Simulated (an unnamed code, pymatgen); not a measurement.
# Which functional gets the lattice constants of CdS right?

Greenockite (CdS), hexagonal, space group P6₃mc (No. 186), with a = 4.137 Å and c = 6.714 Å, as measured (doi:10.1103/PhysRevB.48.4335). The cell and the atoms were relaxed at zero pressure with three functionals in the unnamed code.

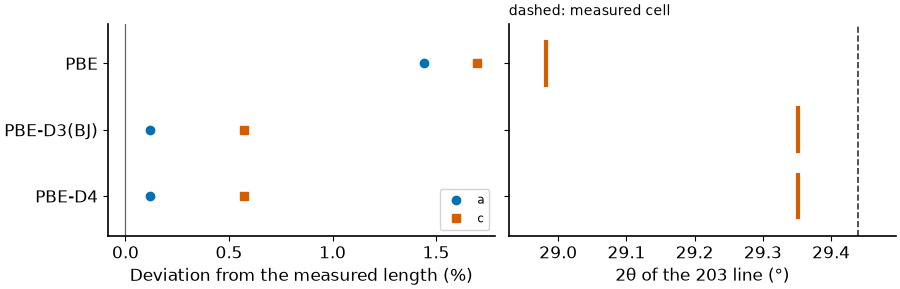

The volume deviates by +0.8 % with PBE-D4, the smallest cell, to +4.7 % with PBE, the largest. The dispersion correction in PBE-D4 makes the cell's volume 3.7 % smaller than with PBE alone. In a powder pattern that matters: with Mo Kα radiation (0.7107 Å) the (203) line stands at 29.44° for the measured cell and between 28.98° and 29.35° for the computed ones. The computed cells leave out thermal expansion and zero-point motion, which usually make a real cell slightly larger; the temperature of the measurement isn't recorded.

| functional | a (Å) | c (Å) | volume (%) |
| --- | --- | --- | --- |
| measured | 4.137 | 6.714 |  |
| PBE-D4 | 4.142 | 6.753 | +0.8 |
| PBE-D3(BJ) | 4.142 | 6.753 | +0.8 |
| PBE | 4.197 | 6.829 | +4.7 |

Measured cost of the runs behind these results (CdS), all on 4 threads of Arm Neoverse V2, shared host:

| program | run | level | atoms | k-mesh | cutoff | wall time |
| --- | --- | --- | --- | --- | --- | --- |
| pymatgen | X-ray powder pattern | – | – | – | – | 1.4 s |
| unnamed code | cell relaxation | PBE | 4 | 8×8×4 | 420 eV | 8.1 s |
| unnamed code | cell relaxation | PBE-D3(BJ) | 4 | 8×8×4 | 420 eV | 5 s |
| unnamed code | cell relaxation | PBE-D4 | 4 | 8×8×4 | 420 eV | 5.1 s |
